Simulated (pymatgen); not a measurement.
# Al₂CdCl₈ with part of its Al replaced by In

Al₂CdCl₈ (space group Pc, No. 7), with a = 7.093 Å, b = 6.712 Å, c = 12.979 Å and β = 92.6° (computed by DFT). Kinematic patterns for X-rays of 0.5 Å, with 5 %, 20 % and 50 % of the Al atoms replaced at random by In. Each pattern is scaled to its strongest line.

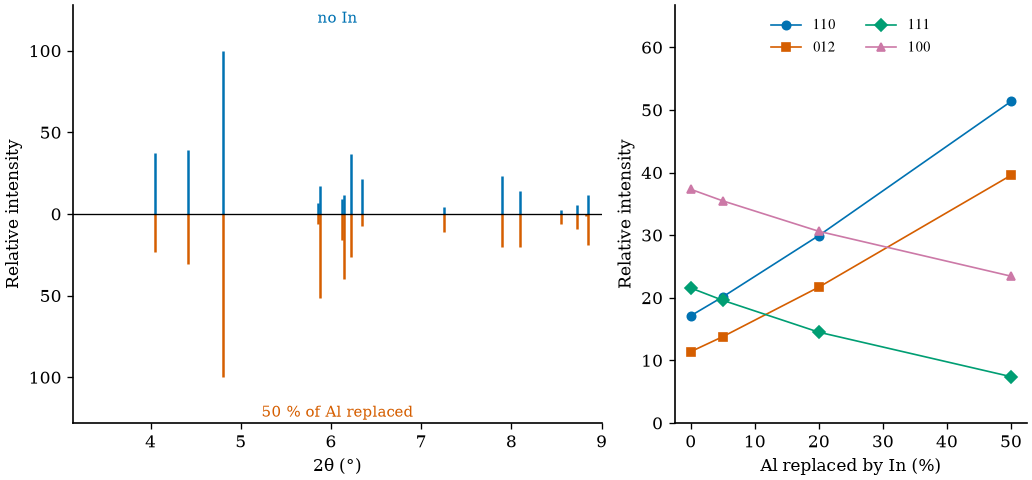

(110) at 5.88° changes most, from 17 % of the strongest line to 51 %. In has 49 electrons, Al 13, so the site scatters X-rays more strongly, and lines in which it adds to or cancels the other atoms grow or fade. The cell was kept fixed, so the lines stay where they are; in a real solid solution the lattice constants would change too and shift them. Whether Al₂CdCl₈ takes this structure at room conditions isn't tested here.

What the underlying runs cost (pymatgen, X-ray powder pattern, Al2CdCl8): 3 runs, 1.1 s each, on 1 thread of Arm Neoverse V2, shared host.
